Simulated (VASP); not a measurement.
# Where the states of GaN lie

GaN in the cubic space group F4̄3m; a = 4.493 Å. An AM05 calculation by VASP (15 × 15 × 15 k-points). The cell was relaxed with AM05. Zero is the top of the valence band.

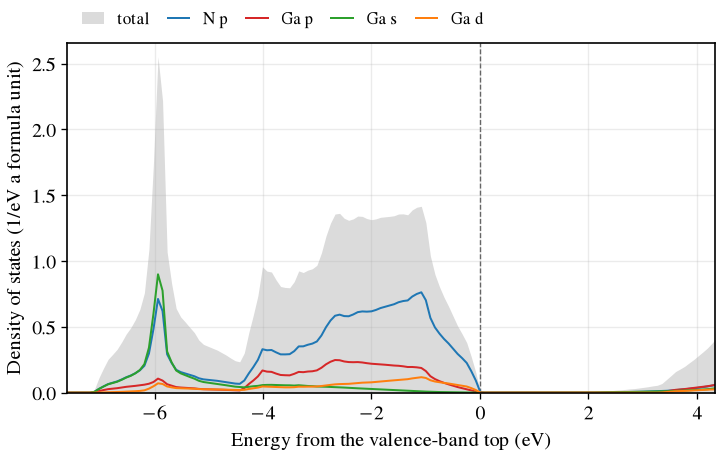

Between 0 and 1.83 eV the mesh has no states: that is the gap. The filled states reach without a break from zero down to about −7.1 eV and hold 6 electrons a formula unit; taken together they are mainly N p (about 40 %). The run's other 12 electrons a formula unit lie deeper. AM05 as a rule gives too small a gap, so the measured one is probably larger. Just above the gap the states are so sparse that the curve seems empty up to about 2.4 eV. The curves by orbital and the shares of the total count only what lies inside spheres round the atoms; the rest lies between them. GaN usually takes another structure.

Measured cost: 16 s on 2 MPI ranks of Intel Xeon Platinum 8259CL at 2.50GHz (Skylake/Cascade Lake), shared host (VASP, SCF and DOS, AM05, GaN, 2 atoms, k-mesh 15×15×15, cutoff 520 eV).
